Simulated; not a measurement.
# CaSe (Fm-3m): vibrational entropy S against temperature, fitted and tested on a withheld row

The database entry behind the starting cell differs from later determinations by our own check (0.1 to 0.3 % short, probably kX units), so it need not match the best structure at ambient conditions.

System: CaSe (Fm-3m), 1 Ca and 1 Se in the cell. Cell as run: a = 4.213, b = 4.213, c = 4.213 Å, angles 60.0, 60.0, 60.0°, 2 atoms. From the study “CaSe (Fm-3m): from the cell to its phonons”.

Method: DFT PBE, scalar-relativistic, plane waves, PAW. Settings shared by all rows: cutoff 420 eV, 8×8×8 k-mesh, 4×4×4 q-mesh, fixed occupations. Without the field, the optical modes at Γ form one degenerate level at 169 cm⁻¹. With the macroscopic field of the longitudinal modes the top of the zone-centre spectrum lies at 253 cm⁻¹, against 169 cm⁻¹ without it. These are harmonic frequencies at zero temperature: anharmonic shifts, linewidths and thermal expansion are left out.

Harmonic thermodynamic functions per atom, from the density of states. Interpolated from a 4×4×4 q mesh.

Results; the value marked ? is withheld:

| temperature (K) | vibrational entropy S (J/mol-atom/K) |
| --- | --- |
| 0 | 0.00 |
| 50 | 3.48 |
| 100 | 12.51 |
| 200 | 26.74 |
| 300 | 36.21 |
| 400 | 43.15 |
| 500 | 48.61 |
| 600 | ? |
| 700 | 56.91 |
| 800 | 60.21 |
| 900 | 63.14 |
| 1000 | 65.75 |

Q: Fit the rows given and predict the vibrational entropy S at temperature = 600 K.

**Law.** At high temperature the harmonic entropy is S = 3R [ln(T/θ₀) + 1] + b/T², with kθ₀ the geometric mean of ħω, so S − 3R ln T is a straight line in 1/T² (3R = 24.943 J/(mol K), T in K). Only rows from 300 K up are used. In symbols, S − 3R ln T = c0 + c1 (10⁴/T²), with vibrational entropy S in J/mol-atom/K.

**Fit.** Least squares on 7 rows: the means are 0.0388556 for 10⁴/T² and -106.411 for S − 3R ln T; the sums about the means are Sxx = 0.00819644 and Sxy = 0.039574. So c1 = Sxy/Sxx = 4.8282 and c0 = -106.411 − c1 × 0.0388556 = -106.598.

| temperature (K) | 10⁴/T² | S − 3R ln T | computed | fit | computed − fit |
| --- | --- | --- | --- | --- | --- |
| 300 | 0.11111 | -106.0617 | 36.21 | 36.210 | 0.000 |
| 400 | 0.0625 | -106.2975 | 43.15 | 43.151 | -0.001 |
| 500 | 0.04 | -106.4035 | 48.61 | 48.609 | 0.001 |
| 700 | 0.020408 | -106.4962 | 56.91 | 56.907 | 0.003 |
| 800 | 0.015625 | -106.5269 | 60.21 | 60.214 | -0.004 |
| 900 | 0.012346 | -106.5349 | 63.14 | 63.136 | 0.004 |
| 1000 | 0.01 | -106.5529 | 65.75 | 65.753 | -0.003 |

The intercept is 3R (1 − ln θ₀), so θ₀ = exp(1 − c0/3R) = 195 K, or 136 cm⁻¹.

**Prediction.** At temperature = 600 K, 10⁴/T² = 0.027778, the fit gives S − 3R ln T = -106.4639, so the law predicts 53.097 J/mol-atom/K. The computed value is 53.10 J/mol-atom/K, within one unit of its last digit of the prediction. The row lies between fitted rows, so this is an interpolation.

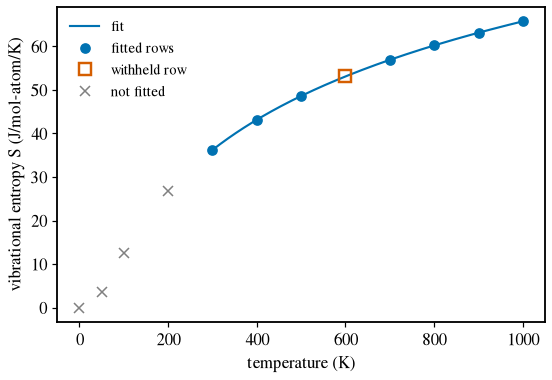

The rows, the fitted law and the withheld row.

Measured cost: 1.8 min on 4 threads of Arm Neoverse V1, shared host (DFPT phonons, PBE, CaSe, 2 atoms, k-mesh 8×8×8, cutoff 420 eV, q-mesh 4×4×4).

[Hosts, paths, dates, database ids (printed as entryN), source tags and the programs' standing remarks are cut or masked in the printed files.]
